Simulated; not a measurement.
# ClGeH7Si2: single points with varied inputs

How do the results and run time of ClGeH7Si2 respond when the settings are drawn wide?

Method: the settings change from run to run; program: unnamed code, Gaussian basis.

## Step 1: The molecule

The structure was relaxed beforehand with PBE0-D4 in a triple-zeta def2 set.

SMILES `[SiH3][GeH]([SiH3])[Cl]`, 11 atoms, charge 0, spin multiplicity 1.

Atoms are counted from 1 here; the program's logs count them from 0.

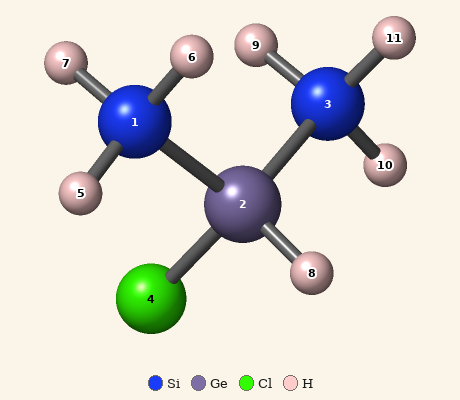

The structure; silicon blue, germanium purple, chlorine green, hydrogen pink; atoms are numbered from 1 in the order of the file.

## Step 2: LC-wPBE/aug-pcseg-2

This run has multiplicity 3, atoms shaken by 0.03 Å.

The input, in.yaml:

```yaml
crystal:
  periodic: [false, false, false]
  atoms:
    - {symbol: Si, position_ang: [-1.011071, 1.474306, -0.977322]}
    - {symbol: Ge, position_ang: [-0.560488, -0.579663, 0.076328]}
    - {symbol: Si, position_ang: [1.494740, -0.876373, 1.037302]}
    - {symbol: Cl, position_ang: [-0.823359, -2.031482, -1.486768]}
    - {symbol: H, position_ang: [-2.330113, 1.501779, -1.593588]}
    - {symbol: H, position_ang: [-0.946998, 2.569527, 0.104901]}
    - {symbol: H, position_ang: [-0.009871, 1.736427, -2.005503]}
    - {symbol: H, position_ang: [-1.783989, -0.958656, 1.032243]}
    - {symbol: H, position_ang: [2.596589, -0.618085, 0.005690]}
    - {symbol: H, position_ang: [1.677760, -2.278716, 1.561100]}
    - {symbol: H, position_ang: [1.748715, 0.075798, 2.175822]}
basis:
  gaussian: {orbitals: aug-pcseg-2}
magnetization: {spin_polarized: true, initial_magnetization: 2}
hamiltonian: {xc: {name: LC-wPBE}}
output: {forces: true}
```

On the command line:

```console
$ dft run in.yaml --threads 4 --pin off --events-out ev --progress --plain --max-ram 10444MiB
```

Output, cut to the lines that bear on the results:

```text
Functional definition: LC-wPBE
  name "LC-wPBE"
  cite "Vydrov & Scuseria, J. Chem. Phys. 125, 234109 (2006) doi:10.1063/1.2409292"
  cite "Heyd & Scuseria, J. Chem. Phys. 120, 7274 (2004) doi:10.1063/1.1668634"
  cite "Ernzerhof & Perdew, J. Chem. Phys. 109, 3313 (1998) doi:10.1063/1.476928"
  cite "Perdew, Burke & Ernzerhof, Phys. Rev. Lett. 77, 3865 (1996) doi:10.1103/PhysRevLett.77.3865"
  parent pbe
[...]
1851 factors; their error is unknown
881 factors; integrals over basis functions are off by at most 3.8e-5 eV
[...]
mean field -84892.82161458 eV, -3119.7536519145 hartree, gradient 1.9e-6 eV, S^2 2.013404; 6 other end points of the search recorded, 0 dependent functions left out
[...]
reference -84892.82161460 eV, -3119.7536519152 hartree; 43, 41 occupied and 327, 329 virtual orbitals, 1851 factors
Total energy: -84892.82161460 eV, -3119.7536519152 hartree
Atom 0 at    -1.011071     1.474306    -0.977322 Å, force     0.306603     1.850638     0.478828 eV/Å
Atom 1 at    -0.560488    -0.579663     0.076328 Å, force    -1.131660    -0.187284     2.940400 eV/Å
Atom 2 at     1.494740    -0.876373     1.037302 Å, force     1.916321     0.654884     0.074172 eV/Å
Atom 3 at    -0.823359    -2.031482    -1.486768 Å, force    -0.470019    -1.529387    -1.929914 eV/Å
Atom 4 at    -2.330113     1.501779    -1.593588 Å, force    -0.535123    -0.271562    -0.054454 eV/Å
Atom 5 at    -0.946998     2.569527     0.104901 Å, force    -0.093294    -0.679170    -0.623565 eV/Å
Atom 6 at    -0.009871     1.736427    -2.005503 Å, force     0.437080    -0.083618    -0.152261 eV/Å
Atom 7 at    -1.783989    -0.958656     1.032243 Å, force     0.686321     0.394582    -0.800418 eV/Å
Atom 8 at     2.596589    -0.618085     0.005690 Å, force    -0.676111    -0.111806     0.458397 eV/Å
Atom 9 at     1.677760    -2.278716     1.561100 Å, force    -0.357645     0.304372    -0.184694 eV/Å
Atom 10 at     1.748715     0.075798     2.175822 Å, force    -0.082473    -0.341648    -0.206489 eV/Å
Dipole moment:    -0.001367     0.432556     0.052223 e Å
```

Wall time 49 s (4 threads of Intel Xeon Platinum 8488C, shared host); peak memory 3 GiB.

Largest force 3.156 eV/Å, dipole 2.09 D, ⟨S²⟩ 2.013.

## Step 3: PBE-QIDH/aug-cc-pVDZ

Set apart from the defaults: high accuracy, the search for lower states set to light.

The input, in.yaml:

```yaml
crystal:
  periodic: [false, false, false]
  atoms:
    - {symbol: Si, position_ang: [-1.005812, 1.510802, -0.951123]}
    - {symbol: Ge, position_ang: [-0.629981, -0.598306, 0.092618]}
    - {symbol: Si, position_ang: [1.530526, -0.902205, 1.051233]}
    - {symbol: Cl, position_ang: [-0.775225, -2.076134, -1.504612]}
    - {symbol: H, position_ang: [-2.338066, 1.517256, -1.606074]}
    - {symbol: H, position_ang: [-0.948568, 2.584284, 0.077073]}
    - {symbol: H, position_ang: [0.057975, 1.738538, -1.961452]}
    - {symbol: H, position_ang: [-1.754695, -0.958682, 1.083212]}
    - {symbol: H, position_ang: [2.555272, -0.635676, 0.010490]}
    - {symbol: H, position_ang: [1.666486, -2.292555, 1.553567]}
    - {symbol: H, position_ang: [1.707584, 0.055578, 2.175567]}
basis:
  gaussian: {orbitals: aug-cc-pVDZ}
hamiltonian: {xc: {name: PBE-QIDH}}
accuracy: high
scf: {lower_state_search: light}
output: {forces: true}
```

Same command.

Output, cut to the lines that bear on the results:

```text
Functional definition: PBE-QIDH
  name "PBE-QIDH"
  cite "Brémond, Sancho-García, Pérez-Jiménez & Adamo, J. Chem. Phys. 141, 031101 (2014) doi:10.1063/1.4890314"
  cite "Perdew, Burke & Ernzerhof, Phys. Rev. Lett. 77, 3865 (1996) doi:10.1103/PhysRevLett.77.3865"
[...]
3674 factors; integrals over basis functions are off by at most 4.4e-9 eV
[...]
mean field -84869.71877195 eV, -3118.9046381077 hartree, gradient 4.3e-8 eV, S^2 0.000000; 0 other end points of the search recorded, 0 dependent functions left out
24 core orbitals not correlated: weight in the atoms' cores, before any rotation towards them, 1.000 or more for the frozen orbitals, at most 0.000 for the correlated occupied ones
reference -84869.71877603 eV, -3118.9046382576 hartree; 18, 18 occupied and 138, 138 virtual orbitals, 3674 factors
second order -15.17606561 eV of doubles, -0.00000000 eV of singles
[...]
Atom 1 at    -0.629981    -0.598306     0.092618 Å, force    -0.077559     0.100170     0.219423 eV/Å
Atom 2 at     1.530526    -0.902205     1.051233 Å, force    -0.010344    -0.003428    -0.003482 eV/Å
Atom 3 at    -0.775225    -2.076134    -1.504612 Å, force    -0.014589    -0.131455    -0.139842 eV/Å
Atom 4 at    -2.338066     1.517256    -1.606074 Å, force    -0.061168    -0.013872    -0.025995 eV/Å
Atom 5 at    -0.948568     2.584284     0.077073 Å, force     0.004698     0.040973     0.058142 eV/Å
Atom 6 at     0.057975     1.738538    -1.961452 Å, force     0.055909    -0.002219    -0.044821 eV/Å
Atom 7 at    -1.754695    -0.958682     1.083212 Å, force     0.079306     0.021310    -0.074981 eV/Å
Atom 8 at     2.555272    -0.635676     0.010490 Å, force     0.037975     0.014842    -0.058885 eV/Å
Atom 9 at     1.666486    -2.292555     1.553567 Å, force    -0.006963    -0.065434     0.016756 eV/Å
Atom 10 at     1.707584     0.055578     2.175567 Å, force    -0.004519     0.049681     0.050931 eV/Å
Dipole moment:     0.085668     0.349164     0.312312 e Å
```

It took 27 s on 4 threads of Intel Xeon Platinum 8488C, shared host; peak memory 1.3 GiB.

Largest force 0.253 eV/Å, dipole 2.29 D.

## Step 4: LC-wPBE/def2-mTZVPP

This run has atoms shaken by 0.03 Å.

The input, in.yaml:

```yaml
crystal:
  periodic: [false, false, false]
  atoms:
    - {symbol: Si, position_ang: [-1.003771, 1.543529, -0.949437]}
    - {symbol: Ge, position_ang: [-0.652462, -0.639471, 0.112825]}
    - {symbol: Si, position_ang: [1.538983, -0.917512, 1.115569]}
    - {symbol: Cl, position_ang: [-0.793986, -2.034532, -1.478632]}
    - {symbol: H, position_ang: [-2.336504, 1.518788, -1.618723]}
    - {symbol: H, position_ang: [-0.987757, 2.605769, 0.099707]}
    - {symbol: H, position_ang: [0.041634, 1.664453, -1.995473]}
    - {symbol: H, position_ang: [-1.779874, -0.968069, 1.117286]}
    - {symbol: H, position_ang: [2.548308, -0.640816, 0.014093]}
    - {symbol: H, position_ang: [1.702390, -2.293040, 1.569236]}
    - {symbol: H, position_ang: [1.734626, 0.027432, 2.167570]}
basis:
  gaussian: {orbitals: def2-mTZVPP}
hamiltonian: {xc: {name: LC-wPBE}}
output: {forces: true}
```

Launched as before.

Output, cut to the lines that bear on the results:

```text
Functional definition: LC-wPBE
  name "LC-wPBE"
  cite "Vydrov & Scuseria, J. Chem. Phys. 125, 234109 (2006) doi:10.1063/1.2409292"
  cite "Heyd & Scuseria, J. Chem. Phys. 120, 7274 (2004) doi:10.1063/1.1668634"
  cite "Ernzerhof & Perdew, J. Chem. Phys. 109, 3313 (1998) doi:10.1063/1.476928"
  cite "Perdew, Burke & Ernzerhof, Phys. Rev. Lett. 77, 3865 (1996) doi:10.1103/PhysRevLett.77.3865"
  parent pbe
[...]
1499 factors; their error is unknown
588 factors; integrals over basis functions are off by at most 8.5e-6 eV
[...]
mean field -84895.99960306 eV, -3119.8704408372 hartree, gradient 3.6e-5 eV, S^2 0.000000; 0 other end points of the search recorded, 0 dependent functions left out
[...]
reference -84895.99960307 eV, -3119.8704408375 hartree; 42, 42 occupied and 110, 110 virtual orbitals, 1499 factors
Total energy: -84895.99960307 eV, -3119.8704408375 hartree
[...]
Atom 1 at    -0.652462    -0.639471     0.112825 Å, force     0.234058     1.290675     0.802279 eV/Å
Atom 2 at     1.538983    -0.917512     1.115569 Å, force    -0.260533    -0.156330    -1.920612 eV/Å
Atom 3 at    -0.793986    -2.034532    -1.478632 Å, force    -0.065757    -0.618514    -0.587122 eV/Å
Atom 4 at    -2.336504     1.518788    -1.618723 Å, force     0.175925     0.050041     0.129020 eV/Å
Atom 5 at    -0.987757     2.605769     0.099707 Å, force     0.137493    -0.066232    -0.282294 eV/Å
Atom 6 at     0.041634     1.664453    -1.995473 Å, force     0.003388     0.217927     0.170721 eV/Å
Atom 7 at    -1.779874    -0.968069     1.117286 Å, force     0.206182     0.007972    -0.256438 eV/Å
Atom 8 at     2.548308    -0.640816     0.014093 Å, force    -0.405504    -0.117382     0.500744 eV/Å
Atom 9 at     1.702390    -2.293040     1.569236 Å, force     0.045367    -0.369377     0.227530 eV/Å
Atom 10 at     1.734626     0.027432     2.167570 Å, force     0.116120     0.679936     0.879905 eV/Å
Dipole moment:     0.099159     0.349584     0.328940 e Å
```

Wall time 1.8 s (4 threads of Intel Xeon Platinum 8488C, shared host); peak memory 0.35 GiB.

Largest force 1.944 eV/Å, dipole 2.35 D.

## Step 5: LC-wPBE/def2-SVPD

This run has coordinates scaled by 1.12.

The input, in.yaml:

```yaml
crystal:
  periodic: [false, false, false]
  atoms:
    - {symbol: Si, position_ang: [-1.126509, 1.692099, -1.065257]}
    - {symbol: Ge, position_ang: [-0.705579, -0.670103, 0.103732]}
    - {symbol: Si, position_ang: [1.714190, -1.010470, 1.177381]}
    - {symbol: Cl, position_ang: [-0.868252, -2.325270, -1.685165]}
    - {symbol: H, position_ang: [-2.618633, 1.699327, -1.798803]}
    - {symbol: H, position_ang: [-1.062396, 2.894398, 0.086321]}
    - {symbol: H, position_ang: [0.064932, 1.947163, -2.196826]}
    - {symbol: H, position_ang: [-1.965258, -1.073724, 1.213198]}
    - {symbol: H, position_ang: [2.861904, -0.711957, 0.011749]}
    - {symbol: H, position_ang: [1.866464, -2.567662, 1.739995]}
    - {symbol: H, position_ang: [1.912495, 0.062247, 2.436635]}
basis:
  gaussian: {orbitals: def2-SVPD}
hamiltonian: {xc: {name: LC-wPBE}}
output: {forces: true}
```

Same command.

Output, cut to the lines that bear on the results:

```text
Functional definition: LC-wPBE
  name "LC-wPBE"
  cite "Vydrov & Scuseria, J. Chem. Phys. 125, 234109 (2006) doi:10.1063/1.2409292"
  cite "Heyd & Scuseria, J. Chem. Phys. 120, 7274 (2004) doi:10.1063/1.1668634"
  cite "Ernzerhof & Perdew, J. Chem. Phys. 109, 3313 (1998) doi:10.1063/1.476928"
  cite "Perdew, Burke & Ernzerhof, Phys. Rev. Lett. 77, 3865 (1996) doi:10.1103/PhysRevLett.77.3865"
  parent pbe
[...]
1589 factors; their error is unknown
769 factors; integrals over basis functions are off by at most 3.9e-5 eV
[...]
mean field -84877.03153188 eV, -3119.1733770783 hartree, gradient 4.7e-5 eV, S^2 0.000000; 0 other end points of the search recorded, 0 dependent functions left out
[...]
reference -84877.03153189 eV, -3119.1733770787 hartree; 42, 42 occupied and 127, 127 virtual orbitals, 1589 factors
Total energy: -84877.03153189 eV, -3119.1733770787 hartree
[...]
Atom 1 at    -0.705579    -0.670103     0.103732 Å, force    -0.296949    -0.459570    -0.177440 eV/Å
Atom 2 at     1.714190    -1.010470     1.177381 Å, force     0.387348    -0.114190     0.053833 eV/Å
Atom 3 at    -0.868252    -2.325270    -1.685165 Å, force     0.157125     1.662903     1.805341 eV/Å
Atom 4 at    -2.618633     1.699327    -1.798803 Å, force     2.128900    -0.043878     1.070920 eV/Å
Atom 5 at    -1.062396     2.894398     0.086321 Å, force    -0.081234    -1.743376    -1.579897 eV/Å
Atom 6 at     0.064932     1.947163    -2.196826 Å, force    -1.687762    -0.388064     1.630855 eV/Å
Atom 7 at    -1.965258    -1.073724     1.213198 Å, force     1.693473     0.475595    -1.572490 eV/Å
Atom 8 at     2.861904    -0.711957     0.011749 Å, force    -1.663398    -0.413907     1.649424 eV/Å
Atom 9 at     1.866464    -2.567662     1.739995 Å, force    -0.257670     2.226670    -0.810308 eV/Å
Atom 10 at     1.912495     0.062247     2.436635 Å, force    -0.341261    -1.493287    -1.787652 eV/Å
Dipole moment:     0.158431     0.565913     0.481364 e Å
```

Wall time 2.3 s (4 threads of Intel Xeon Platinum 8488C, shared host); peak memory 0.45 GiB.

Largest force 2.460 eV/Å, dipole 3.65 D.

## Step 6: revPBE0/ANO-RCC-VTZP

Set apart from the defaults: atoms shaken by 0.03 Å, finite nuclei, D3(BJ) with three-body dispersion, the search for lower states set to off.

The input, in.yaml:

```yaml
crystal:
  periodic: [false, false, false]
  atoms:
    - {symbol: Si, position_ang: [-0.998336, 1.500792, -0.924017]}
    - {symbol: Ge, position_ang: [-0.587739, -0.649875, 0.139406]}
    - {symbol: Si, position_ang: [1.540487, -0.934085, 1.100519]}
    - {symbol: Cl, position_ang: [-0.740555, -2.045333, -1.537369]}
    - {symbol: H, position_ang: [-2.352498, 1.493903, -1.563131]}
    - {symbol: H, position_ang: [-0.971545, 2.527933, 0.086491]}
    - {symbol: H, position_ang: [0.041514, 1.723022, -1.952732]}
    - {symbol: H, position_ang: [-1.730469, -0.963936, 1.105685]}
    - {symbol: H, position_ang: [2.580263, -0.662568, -0.009613]}
    - {symbol: H, position_ang: [1.632047, -2.258503, 1.524218]}
    - {symbol: H, position_ang: [1.738769, 0.090830, 2.243793]}
basis:
  gaussian: {orbitals: ANO-RCC-VTZP, nuclear_model: gaussian}
hamiltonian: {xc: {name: revPBE0}, dispersion: d3bjatm}
scf: {lower_state_search: off}
output: {forces: true}
```

The command is unchanged.

Output, cut to the lines that bear on the results:

```text
Functional definition: revPBE0
  name "revPBE0"
  cite "Zhang & Yang, Phys. Rev. Lett. 80, 890 (1998) doi:10.1103/PhysRevLett.80.890"
  cite "Adamo & Barone, J. Chem. Phys. 110, 6158 (1999) doi:10.1063/1.478522"
  cite "Perdew, Burke & Ernzerhof, Phys. Rev. Lett. 77, 3865 (1996) doi:10.1103/PhysRevLett.77.3865"
[...]
2029 factors; their error is unknown
[...]
mean field -85569.11566791 eV, -3144.6069999658 hartree, gradient 4.1e-6 eV, S^2 0.000000; 0 other end points of the search recorded, 0 dependent functions left out
[...]
reference -85569.11573546 eV, -3144.6070024484 hartree; 42, 42 occupied and 201, 201 virtual orbitals, 2029 factors
Total energy: -85569.71774737 eV, -3144.6291259780 hartree
Relativity: scalar
Atom 0 at    -0.998336     1.500792    -0.924017 Å, force    -0.248265    -1.092281    -0.381976 eV/Å
[...]
Atom 2 at     1.540487    -0.934085     1.100519 Å, force     0.753993     2.510830    -0.745452 eV/Å
Atom 3 at    -0.740555    -2.045333    -1.537369 Å, force     0.013003    -0.119470     0.074355 eV/Å
Atom 4 at    -2.352498     1.493903    -1.563131 Å, force     0.192677    -0.048637     0.071841 eV/Å
Atom 5 at    -0.971545     2.527933     0.086491 Å, force     0.092682     0.700767     0.606696 eV/Å
Atom 6 at     0.041514     1.723022    -1.952732 Å, force     0.085036     0.059087    -0.037820 eV/Å
Atom 7 at    -1.730469    -0.963936     1.105685 Å, force    -0.057798    -0.151062     0.022601 eV/Å
Atom 8 at     2.580263    -0.662568    -0.009613 Å, force    -0.598524    -0.146028     0.705689 eV/Å
Atom 9 at     1.632047    -2.258503     1.524218 Å, force     0.251581    -1.845924     0.759490 eV/Å
Atom 10 at     1.738769     0.090830     2.243793 Å, force    -0.135220    -0.693304    -0.652499 eV/Å
Dipole moment:     0.120259     0.289353     0.370465 e Å
Checks for a lower state left out: stability, starts, cluster_reference, orbital_swaps, neighbouring_geometries, increment
```

Run time: 8.5 s. Hardware: 4 threads of Intel Xeon Platinum 8488C, shared host; peak memory 1.2 GiB.

Largest force 2.726 eV/Å, dipole 2.33 D.

## Step 7: r2SCAN/def2-TZVPP

This run has density fitting with cc-pVTZ-jkfit, finite nuclei, D4 dispersion.

The input, in.yaml:

```yaml
crystal:
  periodic: [false, false, false]
  atoms:
    - {symbol: Si, position_ang: [-1.005812, 1.510802, -0.951123]}
    - {symbol: Ge, position_ang: [-0.629981, -0.598306, 0.092618]}
    - {symbol: Si, position_ang: [1.530526, -0.902205, 1.051233]}
    - {symbol: Cl, position_ang: [-0.775225, -2.076134, -1.504612]}
    - {symbol: H, position_ang: [-2.338066, 1.517256, -1.606074]}
    - {symbol: H, position_ang: [-0.948568, 2.584284, 0.077073]}
    - {symbol: H, position_ang: [0.057975, 1.738538, -1.961452]}
    - {symbol: H, position_ang: [-1.754695, -0.958682, 1.083212]}
    - {symbol: H, position_ang: [2.555272, -0.635676, 0.010490]}
    - {symbol: H, position_ang: [1.666486, -2.292555, 1.553567]}
    - {symbol: H, position_ang: [1.707584, 0.055578, 2.175567]}
basis:
  gaussian: {orbitals: def2-TZVPP, fitting: {mean_field: cc-pVTZ-jkfit}, nuclear_model: gaussian}
hamiltonian: {xc: {name: r2SCAN}, dispersion: d4}
output: {forces: true}
```

The command is unchanged.

Output, cut to the lines that bear on the results:

```text
Functional definition: r2SCAN
  name "r2SCAN"
  cite "Furness, Kaplan, Ning, Perdew & Sun, J. Phys. Chem. Lett. 11, 8208 (2020) doi:10.1021/acs.jpclett.0c02405"
  cite "Furness, Kaplan, Ning, Perdew & Sun, J. Phys. Chem. Lett. 11, 9248 (2020) doi:10.1021/acs.jpclett.0c03077"
  parent r2scan
[...]
780 factors; integrals over basis functions are off by at most 1.4e0 eV
[...]
mean field -84909.51691763 eV, -3120.3671929853 hartree, gradient 3.9e-5 eV, S^2 0.000000; 0 other end points of the search recorded, 0 dependent functions left out
[...]
reference -84909.51693326 eV, -3120.3671935594 hartree; 42, 42 occupied and 230, 230 virtual orbitals, 780 factors
Total energy: -84909.58899808 eV, -3120.3698418928 hartree
Atom 0 at    -1.005812     1.510802    -0.951123 Å, force    -0.008306    -0.006253     0.006368 eV/Å
Atom 1 at    -0.629981    -0.598306     0.092618 Å, force     0.004772     0.060036     0.066704 eV/Å
Atom 2 at     1.530526    -0.902205     1.051233 Å, force    -0.010500    -0.004233     0.004414 eV/Å
Atom 3 at    -0.775225    -2.076134    -1.504612 Å, force    -0.008237    -0.047536    -0.046749 eV/Å
Atom 4 at    -2.338066     1.517256    -1.606074 Å, force     0.026499     0.007636     0.007511 eV/Å
Atom 5 at    -0.948568     2.584284     0.077073 Å, force    -0.002147    -0.015843    -0.023935 eV/Å
Atom 6 at     0.057975     1.738538    -1.961452 Å, force    -0.023500    -0.000759     0.017954 eV/Å
Atom 7 at    -1.754695    -0.958682     1.083212 Å, force     0.028964     0.007985    -0.027250 eV/Å
Atom 8 at     2.555272    -0.635676     0.010490 Å, force    -0.016721    -0.007330     0.023355 eV/Å
Atom 9 at     1.666486    -2.292555     1.553567 Å, force     0.006582     0.026586    -0.008126 eV/Å
Atom 10 at     1.707584     0.055578     2.175567 Å, force     0.002594    -0.020289    -0.020246 eV/Å
Dipole moment:     0.084154     0.326062     0.286386 e Å
```

Run time: 2.7 s. Hardware: 4 threads of Intel Xeon Platinum 8488C, shared host; peak memory 0.44 GiB.

Largest force 0.090 eV/Å, dipole 2.12 D.

## Step 8: r2SCAN0/aug-cc-pVDZ

This run has atoms shaken by 0.15 Å, D3(BJ) with three-body dispersion.

The input, in.yaml:

```yaml
crystal:
  periodic: [false, false, false]
  atoms:
    - {symbol: Si, position_ang: [-0.970139, 1.738913, -0.872012]}
    - {symbol: Ge, position_ang: [-0.607048, -0.244653, -0.114811]}
    - {symbol: Si, position_ang: [1.346437, -0.842643, 0.809690]}
    - {symbol: Cl, position_ang: [-1.035799, -2.134355, -1.567629]}
    - {symbol: H, position_ang: [-2.403165, 1.730940, -1.617404]}
    - {symbol: H, position_ang: [-0.817201, 2.560301, 0.067075]}
    - {symbol: H, position_ang: [-0.295119, 1.761234, -1.940294]}
    - {symbol: H, position_ang: [-1.896560, -1.102560, 0.864895]}
    - {symbol: H, position_ang: [2.292394, -0.691314, 0.099424]}
    - {symbol: H, position_ang: [1.728071, -1.908802, 1.380108]}
    - {symbol: H, position_ang: [1.500261, 0.172834, 2.160068]}
basis:
  gaussian: {orbitals: aug-cc-pVDZ}
hamiltonian: {xc: {name: r2SCAN0}, dispersion: d3bjatm}
```

The command is unchanged.

Output, cut to the lines that bear on the results:

```text
Functional definition: r2SCAN0
  name "r2SCAN0"
  cite "Bursch, Neugebauer, Ehlert & Grimme, J. Chem. Phys. 156, 134105 (2022) doi:10.1063/5.0086040"
  cite "Furness, Kaplan, Ning, Perdew & Sun, J. Phys. Chem. Lett. 11, 8208 (2020) doi:10.1021/acs.jpclett.0c02405"
  cite "Furness, Kaplan, Ning, Perdew & Sun, J. Phys. Chem. Lett. 11, 9248 (2020) doi:10.1021/acs.jpclett.0c03077"
  parent r2scan
[...]
2002 factors; their error is unknown
[...]
mean field -84901.58070407 eV, -3120.0755425162 hartree, gradient 2.2e-5 eV, S^2 0.000000; 0 other end points of the search recorded, 0 dependent functions left out
reference -84901.58073032 eV, -3120.0755434808 hartree; 42, 42 occupied and 138, 138 virtual orbitals, 2002 factors
Total energy: -84901.69344315 eV, -3120.0796856011 hartree
```

It took 3.6 s on 4 threads of Intel Xeon Platinum 8488C, shared host; peak memory 0.65 GiB.

(Continued in part 2 of 2.)
